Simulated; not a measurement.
# GdN: which moments are parallel?

GdN, cubic, space group Fm3̄m (No. 225). Collinear spins, PBEsol+U. Red arrows stand for moments up, blue ones for moments down; the arrows' direction in space is only a way to draw them. Other atoms are drawn small. Thin lines mark a cell that repeats in the calculation.

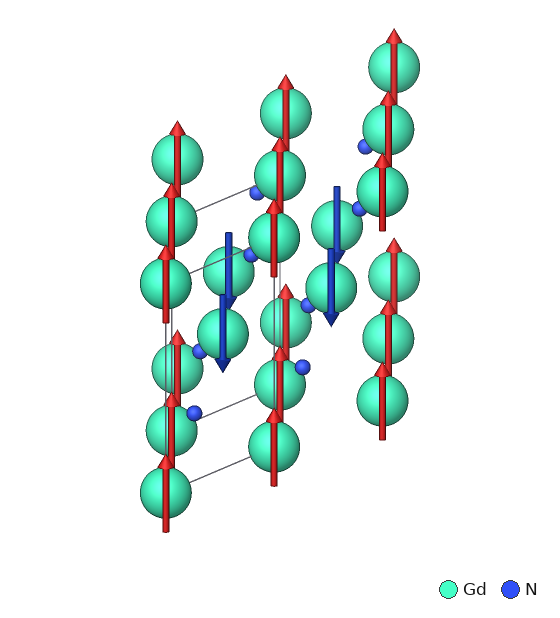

The Gd atoms carry 6.92 μB each, as the program attributes them to the atoms. Counted once each, as many moments point up as down, so the order is antiferromagnetic; the picture shows some atoms more than once. Seen from any one Gd atom, of the 12 Gd at 3.53 Å, 6 are parallel and 6 antiparallel; all six Gd at 5.00 Å are antiparallel; of the 24 Gd at 6.12 Å, 12 are parallel and 12 antiparallel. Whether this order is the lowest in energy takes runs of other orders to tell.

Cost of the run (SCF, PBEsol+U, spin-polarised, GdN, 4 atoms, k-mesh 10×10×5, cutoff 420 eV): 3.1 s of wall time on 4 threads of Arm Neoverse V2, shared host.
